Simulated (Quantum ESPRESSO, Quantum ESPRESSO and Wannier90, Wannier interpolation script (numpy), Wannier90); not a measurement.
**SiRu: spin Hall conductivity from Wannier functions**

Aim: the intrinsic spin Hall conductivity of SiRu and its change with filling.

Program: Quantum ESPRESSO and Wannier90. Level of theory: PBE, plane waves, spinors with spin–orbit coupling; Wannier interpolation. Results are calculated unless marked as measured.

**1. The structure**

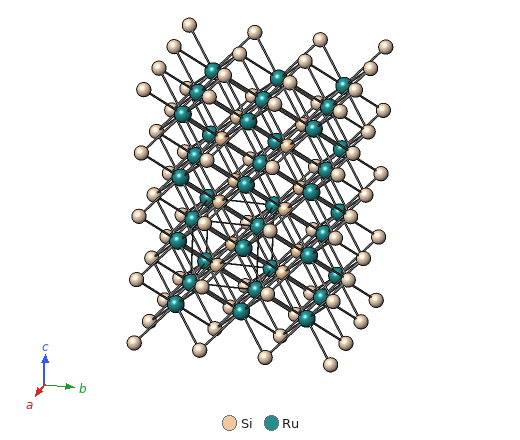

The starting structure, seen slightly off an axis (silicon light orange, ruthenium teal). 2×2×3 cells are drawn. Some periodic images of atoms are drawn too.

The cell is taken from the Materials Project. The cell comes from a database of computed structures and need not be a phase that has been made.

**2. The state with spin–orbit coupling**

A spin Hall current needs spin–orbit coupling here, so the states are spinors from the start. The run fixes the density and the energy scale for the windows of the Wannier step.

scf.in reads:

```
&control
  calculation = 'scf', prefix = 'w', outdir = './tmp', pseudo_dir = './pseudo'
/
&system
  ibrav = 0, nat = 2, ntyp = 2
  ecutwfc = 71
  occupations = 'smearing', smearing = 'fd', degauss = 0.003675
  nbnd = 37
  noncolin = .true., lspinorb = .true.
/
&electrons
  conv_thr = 1e-09, mixing_beta = 0.4, mixing_mode = 'plain', electron_maxstep = 100
/
CELL_PARAMETERS angstrom
 2.91612407 0.00000000 0.00000000
 0.00000000 2.91612407 0.00000000
 0.00000000 0.00000000 2.91612407
ATOMIC_SPECIES
 Si 1.0 Si.upf
 Ru 1.0 Ru.upf
ATOMIC_POSITIONS crystal
 Si 0.50000000 0.50000000 0.50000000
 Ru 0.00000000 0.00000000 0.00000000
K_POINTS automatic
 7 7 7 0 0 0
```

The run is started by

```bash
> OMP_NUM_THREADS=1 mpirun -n 4 pw.x -nk 4 -in scf.in > scf.out
```

What it wrote:

```text
[excerpt: banner, timings and solver notes left out]
Program PWSCF v.7.5 starts
     bravais-lattice index     =            0
     lattice parameter (alat)  =       5.5107  a.u.
     unit-cell volume          =     167.3457 (a.u.)^3
     number of atoms/cell      =            2
     number of atomic types    =            2
     number of electrons       =        20.00
     number of Kohn-Sham states=           37
     kinetic-energy cutoff     =      71.0000  Ry
     charge density cutoff     =     284.0000  Ry
     scf convergence threshold =      1.0E-09
     mixing beta               =       0.4000
     number of iterations used =            8  plain     mixing
     Exchange-correlation= PBE
                           (   1   4   3   4   0   0   0)
     Non magnetic calculation with spin-orbit
     celldm(1)=   5.510676  celldm(2)=   0.000000  celldm(3)=   0.000000
     celldm(4)=   0.000000  celldm(5)=   0.000000  celldm(6)=   0.000000
     crystal axes: (cart. coord. in units of alat)
               a(1) = (   1.000000   0.000000   0.000000 )
               a(2) = (   0.000000   1.000000   0.000000 )
               a(3) = (   0.000000   0.000000   1.000000 )
     reciprocal axes: (cart. coord. in units 2 pi/alat)
               b(1) = (  1.000000  0.000000  0.000000 )
               b(2) = (  0.000000  1.000000  0.000000 )
               b(3) = (  0.000000  0.000000  1.000000 )
     PseudoPot. # 1 for Si read from file:
     ./pseudo/Si.upf
     Pseudo is Norm-conserving + core correction, Zval =  4.0
     Generated using ONCVPSP code by D. R. Hamann
     PseudoPot. # 2 for Ru read from file:
     ./pseudo/Ru.upf
     Pseudo is Norm-conserving + core correction, Zval = 16.0
     Generated using ONCVPSP code by D. R. Hamann
     atomic species   valence    mass     pseudopotential
     Si                4.00     1.00000     Si( 1.00)
     Ru               16.00     1.00000     Ru( 1.00)
     48 Sym. Ops., with inversion, found
   Cartesian axes
     site n.     atom                  positions (alat units)
         1        Si     tau(   1) = (   0.5000000   0.5000000   0.5000000  )
         2        Ru     tau(   2) = (   0.0000000   0.0000000   0.0000000  )
     number of k points=    20  Fermi-Dirac smearing, width (Ry)=  0.0037
                       cart. coord. in units 2pi/alat
        k(    1) = (   0.0000000   0.0000000   0.0000000), wk =   0.0029155
        k(    2) = (   0.0000000   0.0000000   0.1428571), wk =   0.0174927
[... cut ...]
    10.1176  10.1176  14.2284  14.2284  14.2837  14.2837  16.8463  16.8463
    17.3782  17.3782  17.4993  17.4993  21.9070  21.9070  23.2831  23.2831
    23.3785  23.3785  28.0252  28.0252  29.8244  29.8244  30.0097  30.0097
    35.2101  35.2101  35.2430  35.2430  39.6854
          k = 0.2857 0.2857 0.4286 (  1688 PWs)   bands (ev):
   -53.1264 -53.1264 -25.5854 -25.5854 -22.2656 -22.2656 -22.1930 -22.1930
    10.8324  10.8324  13.5916  13.5916  13.8029  13.8029  17.3357  17.3357
    17.5511  17.5511  18.8789  18.8789  20.8685  20.8685  21.7096  21.7096
    25.2134  25.2134  27.4500  27.4500  27.5745  27.5745  30.1786  30.1786
    35.5883  35.5883  37.5044  37.5045  38.5183
          k = 0.2857 0.4286 0.4286 (  1695 PWs)   bands (ev):
   -53.1191 -53.1191 -25.6042 -25.6042 -22.2893 -22.2893 -22.2169 -22.2169
    11.2686  11.2686  13.3400  13.3400  13.4572  13.4572  17.5302  17.5302
    19.2801  19.2801  19.4079  19.4079  19.6251  19.6251  21.5689  21.5689
    24.4735  24.4735  26.2057  26.2057  28.5148  28.5148  28.8963  28.8963
    35.5368  35.5368  37.4487  37.4487  40.3770
          k = 0.4286 0.4286 0.4286 (  1688 PWs)   bands (ev):
   -53.1117 -53.1117 -25.6218 -25.6218 -22.2770 -22.2770 -22.2758 -22.2758
    12.0983  12.0983  12.8071  12.8071  12.8484  12.8484  17.5394  17.5394
    19.6049  19.6049  19.7286  19.7286  20.8555  20.8555  23.0181  23.0181
    23.1765  23.1765  26.6280  26.6280  26.6436  26.6436  27.1540  27.1540
    32.8816  32.8816  41.1686  41.1728  41.1751
     the Fermi energy is    19.6176 ev
!    total energy              =    -210.70299415 Ry
     estimated scf accuracy    <          8.7E-10 Ry
     smearing contrib. (-TS)   =      -0.00057197 Ry
     internal energy E=F+TS    =    -210.70242218 Ry
     The total energy is F=E-TS. E is the sum of the following terms:
     one-electron contribution =     -55.89395100 Ry
     hartree contribution      =      41.41175298 Ry
     xc contribution           =     -37.54772294 Ry
     ewald contribution        =    -158.67250122 Ry
     convergence has been achieved in   9 iterations
     XML data file, charge density, pseudopotentials, collected wavefunctions
     Called by init_run:
     Called by electrons:
     Called by c_bands:
     Called by *egterg:
     Called by h_psi:
                                        0.00s GPU  (     169 calls)
     General routines
     Parallel routines
=------------------------------------------------------------------------------=
   JOB DONE.
=------------------------------------------------------------------------------=
=------------------------------------------------------------------------------=
   JOB DONE.
=------------------------------------------------------------------------------=
```

Elapsed: 7.1 s, on 4 MPI ranks of Arm Neoverse V2, shared host.

This step gave:

- Fermi energy: 19.62 eV

The run, held to time reversal, converged; its Fermi energy lies at 19.62 eV on this program's zero.

**3. Reference path**

A path that lies mostly off the mesh serves as the test of the interpolation.

bands.in reads:

```
&control
  calculation = 'bands', prefix = 'w', outdir = './tmp', pseudo_dir = './pseudo', verbosity = 'low'
/
&system
  ibrav = 0, nat = 2, ntyp = 2
  ecutwfc = 71
  occupations = 'smearing', smearing = 'fd', degauss = 0.003675
  nbnd = 37
  noncolin = .true., lspinorb = .true.
/
&electrons
  conv_thr = 1e-09, mixing_beta = 0.4, mixing_mode = 'plain', electron_maxstep = 100, diago_full_acc = .true.
/
CELL_PARAMETERS angstrom
 2.91612407 0.00000000 0.00000000
 0.00000000 2.91612407 0.00000000
 0.00000000 0.00000000 2.91612407
ATOMIC_SPECIES
 Si 1.0 Si.upf
 Ru 1.0 Ru.upf
ATOMIC_POSITIONS crystal
 Si 0.50000000 0.50000000 0.50000000
 Ru 0.00000000 0.00000000 0.00000000
K_POINTS crystal_b
6
 0.00000000 0.00000000 0.00000000 10
 0.00000000 0.50000000 0.00000000 10
 0.50000000 0.50000000 0.00000000 10
 0.00000000 0.00000000 0.00000000 10
 0.50000000 0.50000000 0.50000000 10
 0.00000000 0.50000000 0.00000000 10
```

The run is started by

```bash
> OMP_NUM_THREADS=1 mpirun -n 4 pw.x -nk 4 -in bands.in > bands.out
```

What it wrote:

```text
[excerpt: banner, timings and solver notes left out]
[banner, memory and clock lines left out]
     bravais-lattice index     =            0
     lattice parameter (alat)  =       5.5107  a.u.
     unit-cell volume          =     167.3457 (a.u.)^3
     number of atoms/cell      =            2
     number of atomic types    =            2
     number of electrons       =        20.00
     number of Kohn-Sham states=           37
     kinetic-energy cutoff     =      71.0000  Ry
     charge density cutoff     =     284.0000  Ry
     Exchange-correlation= PBE
[...]
30.9203  30.9203  35.2888  35.2888  36.1878
          k = 0.0000 0.5000 0.0000 (  1686 PWs)   bands (ev):
   -53.1522 -53.1522 -25.5239 -25.5239 -22.2503 -22.2503 -22.0323 -22.0323
    10.3106  10.3106  11.4224  11.4224  15.5586  15.5586  16.3343  16.3343
    16.4480  16.4480  19.1667  19.1667  20.9138  20.9138  25.2138  25.2138
    28.6001  28.6001  28.7107  28.7107  29.0727  29.0727  29.3030  29.3030
    30.3540  30.3540  34.6542  34.6542  36.1797
     XML data file, pseudopotentials, collected wavefunctions
                                        0.00s GPU  (     485 calls)
                                        0.00s GPU  (     485 calls)
```

Run time: 15 s. Hardware: 4 MPI ranks.

**4. States on the Wannier mesh**

This interface needs every point of a uniform mesh, without symmetry, and many empty states for the outer window.

nscf.in reads:

```
&control
  calculation = 'nscf', prefix = 'w', outdir = './tmp', pseudo_dir = './pseudo', verbosity = 'low'
/
&system
  ibrav = 0, nat = 2, ntyp = 2
  ecutwfc = 71
  occupations = 'smearing', smearing = 'fd', degauss = 0.003675
  nbnd = 62
  noncolin = .true., lspinorb = .true.
  nosym = .true., noinv = .true.
/
&electrons
  conv_thr = 1e-09, mixing_beta = 0.4, mixing_mode = 'plain', electron_maxstep = 100, diago_full_acc = .true.
/
CELL_PARAMETERS angstrom
 2.91612407 0.00000000 0.00000000
 0.00000000 2.91612407 0.00000000
 0.00000000 0.00000000 2.91612407
ATOMIC_SPECIES
 Si 1.0 Si.upf
 Ru 1.0 Ru.upf
ATOMIC_POSITIONS crystal
 Si 0.50000000 0.50000000 0.50000000
 Ru 0.00000000 0.00000000 0.00000000
K_POINTS crystal
125
 0.0000000000 0.0000000000 0.0000000000 0.00800000
 0.0000000000 0.0000000000 0.2000000000 0.00800000
 0.0000000000 0.0000000000 0.4000000000 0.00800000
 ... (the rest of the uniform mesh)
```

The run is started by

```bash
> OMP_NUM_THREADS=1 mpirun -n 4 pw.x -nk 4 -in nscf.in > nscf.out
```

What it wrote:

```text
[excerpt: banner, timings and solver notes left out]
[banner, memory and clock lines left out]
     bravais-lattice index     =            0
     lattice parameter (alat)  =       5.5107  a.u.
     unit-cell volume          =     167.3457 (a.u.)^3
     number of atoms/cell      =            2
     number of atomic types    =            2
     number of electrons       =        20.00
     number of Kohn-Sham states=           62
     kinetic-energy cutoff     =      71.0000  Ry
     charge density cutoff     =     284.0000  Ry
[...]
Dense  grid:    13517 G-vectors     FFT dimensions: (  30,  30,  30)
     The potential is recalculated from file :
     ./tmp/w.save/charge-density
     Starting wfcs are   28 randomized atomic wfcs +   34 random wfcs
     Band Structure Calculation
     End of band structure calculation
     Number of k-points >= 100: set verbosity='high' to print the bands.
     the Fermi energy is    19.5593 ev
     (compare with:    19.6176 eV, computed in scf)
     XML data file, pseudopotentials, collected wavefunctions
                                        0.00s GPU  (    1173 calls)
                                        0.00s GPU  (    1173 calls)
```

Run time: 75 s. Hardware: 4 MPI ranks.

**5. Overlaps, projections and spin matrices**

Overlaps between neighbouring points give spreads and the position operator; the spin matrices serve the spin current.

pw2wan.in reads:

```
&inputpp
  outdir = './tmp', prefix = 'w', seedname = 'w'
  write_mmn = .true., write_amn = .true., write_spn = .true., spn_formatted = .true.
/
```

The run is started by

```bash
> OMP_NUM_THREADS=1 mpirun -n 4 pw2wannier90.x -in pw2wan.in > pw2wannier90.out
```

What it wrote:

```text
[excerpt: banner, timings and solver notes left out]
[banner, memory and clock lines left out]
     Reading nscf_save data
     ./tmp/w.save/
     IMPORTANT: XC functional enforced from input :
     Exchange-correlation= PBE
                           (   1   4   3   4   0   0   0)
     Any further DFT definition will be discarded
     Please, verify this is what you really want
     Reading collected, re-writing distributed wavefunctions
      Spin CASE ( non-collinear )
  Wannier mode is: standalone
  -----------------
  *** Reading nnkp
  -----------------
[...]
0.500000    0.500000    0.500000  1  1  1    1.000000
[... cut ...]
  *** Compute  A projections
  Number of local k points =      125
  AMN calculated
  ---------------
  *** Compute  M
  ---------------
  Number of local k points =      125
  MMN calculated
  ------------------
  *** Compute  Spin
  ------------------
  Number of local k points =      125
  SPIN calculated
  *** Orbital terms are not computed
  *** SHC terms are not computed
  ----------------
  *** Write bands
  ----------------
  *** Plot info is not printed
  *** Parity info is not printed
  ------------
  *** Stop pp
  ------------
     Internal routines:
     Internal routines:
```

Wall time 19 s (4 MPI ranks); 74 s of CPU time.

**6. Wannier90**

The subspace is chosen for smoothness across the zone with the frozen states kept; with no localisation steps the functions are the projections of the trial orbitals on that subspace.

w.win reads:

```
num_wann = 26
num_bands = 54
exclude_bands = 1-8
dis_win_max = 55.92
dis_froz_max = 22.62
dis_num_iter = 40
dis_conv_tol = 1e-7
dis_mix_ratio = 0.8
num_iter = 0
conv_tol = 1e-6
conv_window = 4
num_print_cycles = 50
guiding_centres = true
spinors = true
spn_formatted = true
write_u_matrices = true
begin projections
f=0.500000,0.500000,0.500000:s;p
f=0.000000,0.000000,0.000000:s;p;d
end projections
begin unit_cell_cart
ang
 2.91612407 0.00000000 0.00000000
 0.00000000 2.91612407 0.00000000
 0.00000000 0.00000000 2.91612407
end unit_cell_cart
begin atoms_frac
Si 0.50000000 0.50000000 0.50000000
Ru 0.00000000 0.00000000 0.00000000
end atoms_frac
mp_grid = 5 5 5
begin kpoints
 0.0000000000 0.0000000000 0.0000000000
 0.0000000000 0.0000000000 0.2000000000
 0.0000000000 0.0000000000 0.4000000000
 ... (the rest of the uniform mesh)
end kpoints
```

The run is started by

```bash
> OMP_NUM_THREADS=1 mpirun -n 4 wannier90.x w > wannier90.out
```

What it wrote:

```text
[excerpt: banners, tables of k-points and intermediate centres left out]
                                    SYSTEM
                                    ------
                              Lattice Vectors (Ang)
                    a_1     2.916124   0.000000   0.000000
                    a_2     0.000000   2.916124   0.000000
                    a_3     0.000000   0.000000   2.916124
                   Unit Cell Volume:      24.79808  (Ang^3)
                        Reciprocal-Space Vectors (Ang^-1)
                    b_1     2.154636   0.000000   0.000000
                    b_2     0.000000   2.154636   0.000000
                    b_3     0.000000   0.000000   2.154636
 *----------------------------------------------------------------------------*
 |   Site       Fractional Coordinate          Cartesian Coordinate (Ang)     |
 +----------------------------------------------------------------------------+
 | si   1   0.50000   0.50000   0.50000   |    1.45806   1.45806   1.45806    |
 | ru   1   0.00000   0.00000   0.00000   |    0.00000   0.00000   0.00000    |
 *----------------------------------------------------------------------------*
                                ------------
                                K-POINT GRID
[... cut ...]
  WF centre and spread    8  (  1.458062,  1.458062,  1.458062 )     1.27624473
  WF centre and spread    9  (  0.000000, -0.000000, -0.000000 )     2.09843071
  WF centre and spread   10  ( -0.000000, -0.000000, -0.000000 )     2.09843071
  WF centre and spread   11  (  0.000000,  0.000000,  0.000000 )     2.24548375
  WF centre and spread   12  (  0.000000, -0.000000,  0.000000 )     2.24548375
  WF centre and spread   13  ( -0.000000, -0.000000,  0.000000 )     2.24548991
  WF centre and spread   14  (  0.000000,  0.000000, -0.000000 )     2.24548991
  WF centre and spread   15  ( -0.000000,  0.000000, -0.000000 )     2.24548991
  WF centre and spread   16  ( -0.000000,  0.000000, -0.000000 )     2.24548991
  WF centre and spread   17  ( -0.000000, -0.000000,  0.000000 )     0.88355294
  WF centre and spread   18  (  0.000000,  0.000000,  0.000000 )     0.88355294
  WF centre and spread   19  ( -0.000000,  0.000000,  0.000000 )     0.94527123
  WF centre and spread   20  (  0.000000,  0.000000, -0.000000 )     0.94527123
  WF centre and spread   21  ( -0.000000,  0.000000,  0.000000 )     0.94527123
  WF centre and spread   22  ( -0.000000,  0.000000,  0.000000 )     0.94527123
  WF centre and spread   23  ( -0.000000,  0.000000, -0.000000 )     0.88355298
  WF centre and spread   24  (  0.000000,  0.000000,  0.000000 )     0.88355298
  WF centre and spread   25  (  0.000000,  0.000000,  0.000000 )     0.94527128
  WF centre and spread   26  (  0.000000,  0.000000, -0.000000 )     0.94527128
  Sum of centres and spreads ( 11.664496, 11.664496, 11.664496 )    37.01237331
         Spreads (Ang^2)       Omega I      =    21.798024147
        ================       Omega D      =     0.000101670
                               Omega OD     =    15.214247496
    Final Spread (Ang^2)       Omega Total  =    37.012373313
 Writing checkpoint file w.chk... done
 *---------------------------------------------------------------------------*
 |                               PLOTTING                                    |
 *---------------------------------------------------------------------------*
 *===========================================================================*
 *===========================================================================*
 All done: wannier90 exiting
```

Hardware: 4 MPI ranks.

Wannier90's subspace iteration was stopped at its cap, which is common practice; the check of the interpolation is the first test of the model.

Read from the output:

```yaml
gauge_invariant_spread: 21.80 Å²
diagonal_spread: 1.02e-4 Å²
off_diagonal_spread: 15.21 Å²
total_spread: 37.01 Å²
```

(Continued in part 2 of 3.)

[Logs and program files are shortened in this print: banners, set-up blocks, solver, clock and traceback lines can be left out without a mark of their own.]

[Logs are printed without paths, hosts, clocks, repeated set-up lines and the standing remarks that a program may print on its own settings, such as how far it seeks lower states.]

[Hosts, paths, dates, database ids (printed as entryN), source tags and the programs' standing remarks are cut or masked in the printed files.]

[Where a cell is said to come from a database of computed structures, the database is the Materials Project.]

[Lattice constants of own cells that a recipe calls measured were typed without a cited source.]
